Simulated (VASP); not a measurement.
# Au: electron bands

Au in the hexagonal space group P6₃/mmc; a = 2.900 Å and c = 4.880 Å. These bands were computed with PBEsol in VASP (13 × 13 × 7 k-points). Zero is the Fermi level.

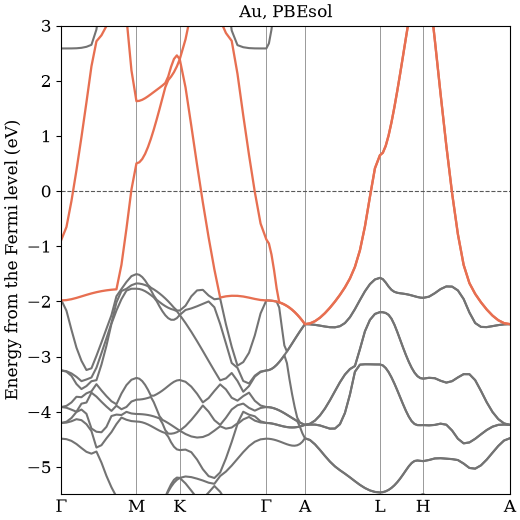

There is no gap: two bands pass through the Fermi level on the path. The lowest of them runs from −2.41 eV at A to 4.21 eV at H. No spin–orbit coupling is included, which for Au changes the bands noticeably. Au normally takes another structure (Fm3̄m).

The underlying crystal structure is not the ambient form of Au, or its cell was measured under non-ambient conditions.

Run time: 42 s on 2 MPI ranks of Intel Xeon Platinum 8488C (Sapphire Rapids), shared host (VASP, SCF and bands, PBEsol, Au, 2 atoms, k-mesh 13×13×7, cutoff 400 eV).
